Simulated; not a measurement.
# 216-atom supercell of zincblende SiC, part 2 of 2

PAW.

**3. Single point with HSE06**

in.yaml

```yaml
crystal:
  lattice:
    - [13.070560, 0.000000, 0.000000]
    - [0.000000, 13.070560, 0.000000]
    - [0.000000, 0.000000, 13.070560]
  atoms:
    - { symbol: Si, position: [0.000000, 0.000000, 0.000000] }
    - { symbol: Si, position: [0.000000, 0.000000, 0.333333] }
    - { symbol: Si, position: [0.000000, 0.000000, 0.666667] }
    - { symbol: Si, position: [0.000000, 0.333333, 0.000000] }
    - { symbol: Si, position: [0.000000, 0.333333, 0.333333] }
    - { symbol: Si, position: [0.000000, 0.333333, 0.666667] }
    - { symbol: Si, position: [0.000000, 0.666667, 0.000000] }
    - { symbol: Si, position: [0.000000, 0.666667, 0.333333] }
    - { symbol: Si, position: [0.000000, 0.666667, 0.666667] }
    - { symbol: Si, position: [0.333333, 0.000000, 0.000000] }
    - { symbol: Si, position: [0.333333, 0.000000, 0.333333] }
    - { symbol: Si, position: [0.333333, 0.000000, 0.666667] }
    - { symbol: Si, position: [0.333333, 0.333333, 0.000000] }
    - { symbol: Si, position: [0.333333, 0.333333, 0.333333] }
    - { symbol: Si, position: [0.333333, 0.333333, 0.666667] }
    - { symbol: Si, position: [0.333333, 0.666667, 0.000000] }
    - { symbol: Si, position: [0.333333, 0.666667, 0.333333] }
    - { symbol: Si, position: [0.333333, 0.666667, 0.666667] }
    - { symbol: Si, position: [0.666667, 0.000000, 0.000000] }
    - { symbol: Si, position: [0.666667, 0.000000, 0.333333] }
    - { symbol: Si, position: [0.666667, 0.000000, 0.666667] }
    - { symbol: Si, position: [0.666667, 0.333333, 0.000000] }
    - { symbol: Si, position: [0.666667, 0.333333, 0.333333] }
    - { symbol: Si, position: [0.666667, 0.333333, 0.666667] }
    - { symbol: Si, position: [0.666667, 0.666667, 0.000000] }
    - { symbol: Si, position: [0.666667, 0.666667, 0.333333] }
    - { symbol: Si, position: [0.666667, 0.666667, 0.666667] }
    - { symbol: Si, position: [0.166667, 0.166667, 0.000000] }
    - { symbol: Si, position: [0.166667, 0.166667, 0.333333] }
    - { symbol: Si, position: [0.166667, 0.166667, 0.666667] }
    - { symbol: Si, position: [0.166667, 0.500000, 0.000000] }
    - { symbol: Si, position: [0.166667, 0.500000, 0.333333] }
    - { symbol: Si, position: [0.166667, 0.500000, 0.666667] }
    - { symbol: Si, position: [0.166667, 0.833333, 0.000000] }
    - { symbol: Si, position: [0.166667, 0.833333, 0.333333] }
    - { symbol: Si, position: [0.166667, 0.833333, 0.666667] }
    - { symbol: Si, position: [0.500000, 0.166667, 0.000000] }
    - { symbol: Si, position: [0.500000, 0.166667, 0.333333] }
    - { symbol: Si, position: [0.500000, 0.166667, 0.666667] }
    - { symbol: Si, position: [0.500000, 0.500000, 0.000000] }
    - { symbol: Si, position: [0.500000, 0.500000, 0.333333] }
    - { symbol: Si, position: [0.500000, 0.500000, 0.666667] }
    - { symbol: Si, position: [0.500000, 0.833333, 0.000000] }
    - { symbol: Si, position: [0.500000, 0.833333, 0.333333] }
    - { symbol: Si, position: [0.500000, 0.833333, 0.666667] }
    - { symbol: Si, position: [0.833333, 0.166667, 0.000000] }
    - { symbol: Si, position: [0.833333, 0.166667, 0.333333] }
    - { symbol: Si, position: [0.833333, 0.166667, 0.666667] }
    - { symbol: Si, position: [0.833333, 0.500000, 0.000000] }
    - { symbol: Si, position: [0.833333, 0.500000, 0.333333] }
    - { symbol: Si, position: [0.833333, 0.500000, 0.666667] }
    - { symbol: Si, position: [0.833333, 0.833333, 0.000000] }
    - { symbol: Si, position: [0.833333, 0.833333, 0.333333] }
    - { symbol: Si, position: [0.833333, 0.833333, 0.666667] }
    - { symbol: Si, position: [0.166667, 0.000000, 0.166667] }
    - { symbol: Si, position: [0.166667, 0.000000, 0.500000] }
    - { symbol: Si, position: [0.166667, 0.000000, 0.833333] }
    - { symbol: Si, position: [0.166667, 0.333333, 0.166667] }
    - { symbol: Si, position: [0.166667, 0.333333, 0.500000] }
    - { symbol: Si, position: [0.166667, 0.333333, 0.833333] }
    - { symbol: Si, position: [0.166667, 0.666667, 0.166667] }
    - { symbol: Si, position: [0.166667, 0.666667, 0.500000] }
    - { symbol: Si, position: [0.166667, 0.666667, 0.833333] }
    - { symbol: Si, position: [0.500000, 0.000000, 0.166667] }
    - { symbol: Si, position: [0.500000, 0.000000, 0.500000] }
    - { symbol: Si, position: [0.500000, 0.000000, 0.833333] }
    - { symbol: Si, position: [0.500000, 0.333333, 0.166667] }
    - { symbol: Si, position: [0.500000, 0.333333, 0.500000] }
    - { symbol: Si, position: [0.500000, 0.333333, 0.833333] }
    - { symbol: Si, position: [0.500000, 0.666667, 0.166667] }
    - { symbol: Si, position: [0.500000, 0.666667, 0.500000] }
    - { symbol: Si, position: [0.500000, 0.666667, 0.833333] }
    - { symbol: Si, position: [0.833333, 0.000000, 0.166667] }
    - { symbol: Si, position: [0.833333, 0.000000, 0.500000] }
    - { symbol: Si, position: [0.833333, 0.000000, 0.833333] }
    - { symbol: Si, position: [0.833333, 0.333333, 0.166667] }
    - { symbol: Si, position: [0.833333, 0.333333, 0.500000] }
    - { symbol: Si, position: [0.833333, 0.333333, 0.833333] }
    - { symbol: Si, position: [0.833333, 0.666667, 0.166667] }
    - { symbol: Si, position: [0.833333, 0.666667, 0.500000] }
    - { symbol: Si, position: [0.833333, 0.666667, 0.833333] }
    - { symbol: Si, position: [0.000000, 0.166667, 0.166667] }
    - { symbol: Si, position: [0.000000, 0.166667, 0.500000] }
    - { symbol: Si, position: [0.000000, 0.166667, 0.833333] }
    - { symbol: Si, position: [0.000000, 0.500000, 0.166667] }
    - { symbol: Si, position: [0.000000, 0.500000, 0.500000] }
    - { symbol: Si, position: [0.000000, 0.500000, 0.833333] }
    - { symbol: Si, position: [0.000000, 0.833333, 0.166667] }
    - { symbol: Si, position: [0.000000, 0.833333, 0.500000] }
    - { symbol: Si, position: [0.000000, 0.833333, 0.833333] }
    - { symbol: Si, position: [0.333333, 0.166667, 0.166667] }
    - { symbol: Si, position: [0.333333, 0.166667, 0.500000] }
    - { symbol: Si, position: [0.333333, 0.166667, 0.833333] }
    - { symbol: Si, position: [0.333333, 0.500000, 0.166667] }
    - { symbol: Si, position: [0.333333, 0.500000, 0.500000] }
    - { symbol: Si, position: [0.333333, 0.500000, 0.833333] }
    - { symbol: Si, position: [0.333333, 0.833333, 0.166667] }
    - { symbol: Si, position: [0.333333, 0.833333, 0.500000] }
    - { symbol: Si, position: [0.333333, 0.833333, 0.833333] }
    - { symbol: Si, position: [0.666667, 0.166667, 0.166667] }
    - { symbol: Si, position: [0.666667, 0.166667, 0.500000] }
    - { symbol: Si, position: [0.666667, 0.166667, 0.833333] }
    - { symbol: Si, position: [0.666667, 0.500000, 0.166667] }
    - { symbol: Si, position: [0.666667, 0.500000, 0.500000] }
    - { symbol: Si, position: [0.666667, 0.500000, 0.833333] }
    - { symbol: Si, position: [0.666667, 0.833333, 0.166667] }
    - { symbol: Si, position: [0.666667, 0.833333, 0.500000] }
    - { symbol: Si, position: [0.666667, 0.833333, 0.833333] }
    - { symbol: C, position: [0.083333, 0.083333, 0.083333] }
    - { symbol: C, position: [0.083333, 0.083333, 0.416667] }
    - { symbol: C, position: [0.083333, 0.083333, 0.750000] }
    - { symbol: C, position: [0.083333, 0.416667, 0.083333] }
    - { symbol: C, position: [0.083333, 0.416667, 0.416667] }
    - { symbol: C, position: [0.083333, 0.416667, 0.750000] }
    - { symbol: C, position: [0.083333, 0.750000, 0.083333] }
    - { symbol: C, position: [0.083333, 0.750000, 0.416667] }
    - { symbol: C, position: [0.083333, 0.750000, 0.750000] }
    - { symbol: C, position: [0.416667, 0.083333, 0.083333] }
    - { symbol: C, position: [0.416667, 0.083333, 0.416667] }
    - { symbol: C, position: [0.416667, 0.083333, 0.750000] }
    - { symbol: C, position: [0.416667, 0.416667, 0.083333] }
    - { symbol: C, position: [0.416667, 0.416667, 0.416667] }
    - { symbol: C, position: [0.416667, 0.416667, 0.750000] }
    - { symbol: C, position: [0.416667, 0.750000, 0.083333] }
    - { symbol: C, position: [0.416667, 0.750000, 0.416667] }
    - { symbol: C, position: [0.416667, 0.750000, 0.750000] }
    - { symbol: C, position: [0.750000, 0.083333, 0.083333] }
    - { symbol: C, position: [0.750000, 0.083333, 0.416667] }
    - { symbol: C, position: [0.750000, 0.083333, 0.750000] }
    - { symbol: C, position: [0.750000, 0.416667, 0.083333] }
    - { symbol: C, position: [0.750000, 0.416667, 0.416667] }
    - { symbol: C, position: [0.750000, 0.416667, 0.750000] }
    - { symbol: C, position: [0.750000, 0.750000, 0.083333] }
    - { symbol: C, position: [0.750000, 0.750000, 0.416667] }
    - { symbol: C, position: [0.750000, 0.750000, 0.750000] }
    - { symbol: C, position: [0.250000, 0.250000, 0.083333] }
    - { symbol: C, position: [0.250000, 0.250000, 0.416667] }
    - { symbol: C, position: [0.250000, 0.250000, 0.750000] }
    - { symbol: C, position: [0.250000, 0.583333, 0.083333] }
    - { symbol: C, position: [0.250000, 0.583333, 0.416667] }
    - { symbol: C, position: [0.250000, 0.583333, 0.750000] }
    - { symbol: C, position: [0.250000, 0.916667, 0.083333] }
    - { symbol: C, position: [0.250000, 0.916667, 0.416667] }
    - { symbol: C, position: [0.250000, 0.916667, 0.750000] }
    - { symbol: C, position: [0.583333, 0.250000, 0.083333] }
    - { symbol: C, position: [0.583333, 0.250000, 0.416667] }
    - { symbol: C, position: [0.583333, 0.250000, 0.750000] }
    - { symbol: C, position: [0.583333, 0.583333, 0.083333] }
    - { symbol: C, position: [0.583333, 0.583333, 0.416667] }
    - { symbol: C, position: [0.583333, 0.583333, 0.750000] }
    - { symbol: C, position: [0.583333, 0.916667, 0.083333] }
    - { symbol: C, position: [0.583333, 0.916667, 0.416667] }
    - { symbol: C, position: [0.583333, 0.916667, 0.750000] }
    - { symbol: C, position: [0.916667, 0.250000, 0.083333] }
    - { symbol: C, position: [0.916667, 0.250000, 0.416667] }
    - { symbol: C, position: [0.916667, 0.250000, 0.750000] }
    - { symbol: C, position: [0.916667, 0.583333, 0.083333] }
    - { symbol: C, position: [0.916667, 0.583333, 0.416667] }
    - { symbol: C, position: [0.916667, 0.583333, 0.750000] }
    - { symbol: C, position: [0.916667, 0.916667, 0.083333] }
    - { symbol: C, position: [0.916667, 0.916667, 0.416667] }
    - { symbol: C, position: [0.916667, 0.916667, 0.750000] }
    - { symbol: C, position: [0.250000, 0.083333, 0.250000] }
    - { symbol: C, position: [0.250000, 0.083333, 0.583333] }
    - { symbol: C, position: [0.250000, 0.083333, 0.916667] }
    - { symbol: C, position: [0.250000, 0.416667, 0.250000] }
    - { symbol: C, position: [0.250000, 0.416667, 0.583333] }
    - { symbol: C, position: [0.250000, 0.416667, 0.916667] }
    - { symbol: C, position: [0.250000, 0.750000, 0.250000] }
    - { symbol: C, position: [0.250000, 0.750000, 0.583333] }
    - { symbol: C, position: [0.250000, 0.750000, 0.916667] }
    - { symbol: C, position: [0.583333, 0.083333, 0.250000] }
    - { symbol: C, position: [0.583333, 0.083333, 0.583333] }
    - { symbol: C, position: [0.583333, 0.083333, 0.916667] }
    - { symbol: C, position: [0.583333, 0.416667, 0.250000] }
    - { symbol: C, position: [0.583333, 0.416667, 0.583333] }
    - { symbol: C, position: [0.583333, 0.416667, 0.916667] }
    - { symbol: C, position: [0.583333, 0.750000, 0.250000] }
    - { symbol: C, position: [0.583333, 0.750000, 0.583333] }
    - { symbol: C, position: [0.583333, 0.750000, 0.916667] }
    - { symbol: C, position: [0.916667, 0.083333, 0.250000] }
    - { symbol: C, position: [0.916667, 0.083333, 0.583333] }
    - { symbol: C, position: [0.916667, 0.083333, 0.916667] }
    - { symbol: C, position: [0.916667, 0.416667, 0.250000] }
    - { symbol: C, position: [0.916667, 0.416667, 0.583333] }
    - { symbol: C, position: [0.916667, 0.416667, 0.916667] }
    - { symbol: C, position: [0.916667, 0.750000, 0.250000] }
    - { symbol: C, position: [0.916667, 0.750000, 0.583333] }
    - { symbol: C, position: [0.916667, 0.750000, 0.916667] }
    - { symbol: C, position: [0.083333, 0.250000, 0.250000] }
    - { symbol: C, position: [0.083333, 0.250000, 0.583333] }
    - { symbol: C, position: [0.083333, 0.250000, 0.916667] }
    - { symbol: C, position: [0.083333, 0.583333, 0.250000] }
    - { symbol: C, position: [0.083333, 0.583333, 0.583333] }
    - { symbol: C, position: [0.083333, 0.583333, 0.916667] }
    - { symbol: C, position: [0.083333, 0.916667, 0.250000] }
    - { symbol: C, position: [0.083333, 0.916667, 0.583333] }
    - { symbol: C, position: [0.083333, 0.916667, 0.916667] }
    - { symbol: C, position: [0.416667, 0.250000, 0.250000] }
    - { symbol: C, position: [0.416667, 0.250000, 0.583333] }
    - { symbol: C, position: [0.416667, 0.250000, 0.916667] }
    - { symbol: C, position: [0.416667, 0.583333, 0.250000] }
    - { symbol: C, position: [0.416667, 0.583333, 0.583333] }
    - { symbol: C, position: [0.416667, 0.583333, 0.916667] }
    - { symbol: C, position: [0.416667, 0.916667, 0.250000] }
    - { symbol: C, position: [0.416667, 0.916667, 0.583333] }
    - { symbol: C, position: [0.416667, 0.916667, 0.916667] }
    - { symbol: C, position: [0.750000, 0.250000, 0.250000] }
    - { symbol: C, position: [0.750000, 0.250000, 0.583333] }
    - { symbol: C, position: [0.750000, 0.250000, 0.916667] }
    - { symbol: C, position: [0.750000, 0.583333, 0.250000] }
    - { symbol: C, position: [0.750000, 0.583333, 0.583333] }
    - { symbol: C, position: [0.750000, 0.583333, 0.916667] }
    - { symbol: C, position: [0.750000, 0.916667, 0.250000] }
    - { symbol: C, position: [0.750000, 0.916667, 0.583333] }
    - { symbol: C, position: [0.750000, 0.916667, 0.916667] }
kpoints:
  mp_grid: { grid: [1, 1, 1] }
hamiltonian:
  xc: hse06
scf:
  occupations: { method: fermi_dirac, width: 0.01 }
output:
  forces: true
  eigenvalues: true
  populations: true
  eigenstates: { kpoints: [[0, 0, 0]], e_range: [-6.0, 6.0], localisation: true }
```

Started as:

```bash
> dft run in.yaml --threads 8 --pin off --max-ram 118750MiB --runs-dir r --events-out ev --progress --plain --backend cuda --devices 0,
```

From the report of the run (the log itself wasn't saved):

| item | value |
| --- | --- |
| plane waves | 43723 |
| k points | 1 |
| bands | 648 |
| electrons | 864 |
| SCF iterations | 12 |
| outer exchange loops | 2 |
| free energy (eV) | -95880.4709 |
| E at zero smearing (eV) | -95880.4709 |
| Fermi energy (eV) | 9.999 |
| largest force (eV/Å) | 0.000 on atom 1 |

It took 2.8 min on 1 × NVIDIA GB300 Max-Q with 8 threads of Arm Neoverse-V2, shared host; peak host memory 9.8 GiB.

At the Γ point alone the filled levels end at 8.885 eV and the empty ones begin at 11.113 eV, a spacing of 2.23 eV.

Frontier states and how far they spread:

| level (eV) | spin | filling | atoms sharing it | main element | its share | largest atom |
| --- | --- | --- | --- | --- | --- | --- |
| -0.41 | both | 2.00 | 137.6 | C | 0.76 | – |
| -0.41 | both | 2.00 | 144.9 | C | 0.76 | – |
| 0.00 | both | 2.00 | 162.6 | C | 0.79 | – |
| 0.00 | both | 2.00 | 162.6 | C | 0.79 | – |
| 0.00 | both | 2.00 | 162.6 | C | 0.79 | – |
| 2.23 | both | 0.00 | 200.4 | Si | 0.64 | – |
| 2.23 | both | 0.00 | 200.4 | Si | 0.64 | – |
| 2.23 | both | 0.00 | 200.4 | Si | 0.64 | – |

**4. Single point with r²SCAN**

in.yaml, as its differences from that of step 3:

```diff
@@ -225,3 +225,3 @@
 hamiltonian:
-  xc: hse06
+  xc: r2scan
 scf:
```

Started as:

```bash
> dft run in.yaml --threads 8 --pin off --max-ram 118750MiB --runs-dir r --events-out ev --progress --plain --backend cuda --devices 0,
```

Only the run's report was kept, not its log:

| item | value |
| --- | --- |
| plane waves | 56619 |
| k points | 1 |
| bands | 648 |
| electrons | 864 |
| SCF iterations | 7 |
| free energy (eV) | -96262.9204 |
| E at zero smearing (eV) | -96262.9204 |
| Fermi energy (eV) | 10.232 |
| largest force (eV/Å) | 0.000 on atom 1 |

It took 13 s on 1 × NVIDIA GB300 Max-Q with 8 threads of Arm Neoverse-V2, shared host; peak host memory 4.8 GiB.

Spacing of the frontier levels at the Γ point alone: 1.71 eV (9.378 to 11.086 eV).

Frontier states and how far they spread:

| level (eV) | spin | filling | atoms sharing it | main element | its share | largest atom |
| --- | --- | --- | --- | --- | --- | --- |
| -0.40 | both | 2.00 | 120.8 | C | 0.77 | – |
| -0.40 | both | 2.00 | 124.0 | C | 0.77 | – |
| 0.00 | both | 2.00 | 161.8 | C | 0.79 | – |
| 0.00 | both | 2.00 | 161.8 | C | 0.79 | – |
| 0.00 | both | 2.00 | 161.8 | C | 0.79 | – |
| 1.71 | both | 0.00 | 200.7 | Si | 0.64 | – |
| 1.71 | both | 0.00 | 200.7 | Si | 0.64 | – |
| 1.71 | both | 0.00 | 200.7 | Si | 0.64 | – |

**5. Summary of results**

What follows sums up all 2 parts.

| level | time | top filled to lowest empty (eV) | energy (eV/atom) | pressure (GPa) |
| --- | --- | --- | --- | --- |
| PBEsol | 9.8 s (GPU) | 1.24 | -434.3469 | 0.03 |
| HSE06 | 2.8 min (GPU) | 2.23 | -443.8911 | - |
| r²SCAN | 13 s (GPU) | 1.71 | -445.6617 | - |

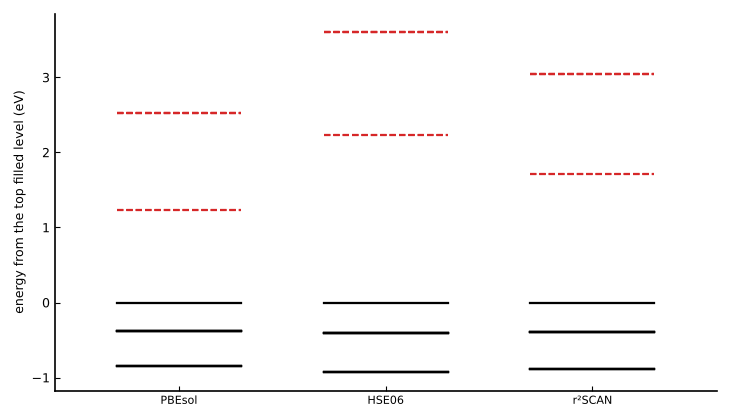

Levels near the gap by PBEsol, HSE06, r²SCAN: filled black, empty red and dashed.

At the same k points, PBEsol gives a spacing 0.99 eV smaller and r²SCAN gives a spacing 0.52 eV smaller than the 2.23 eV of HSE06. Against the measured gap of Si108C108, 2.4 eV (indirect; quoted in “Insight into the structural, elastic and electronic properties of a new orthorhombic 6O-SiC polytype”, 2020, pmc:7200658), the PBEsol 1.24 eV is off by -48.5 %. 2 values of this kind are on record in papers (2.39 to 2.4 eV); this one was drawn at random among those near their median. Other levels miss it by -7 % (HSE06), -29 % (r²SCAN). The calculated gaps hold no lattice vibrations or excitons. Exact exchange costs time: HSE06 ran about 17 times as long as PBEsol on the same kind of device. With one k point the spacing samples only the states that fold onto it, so it can exceed the gap over the zone.
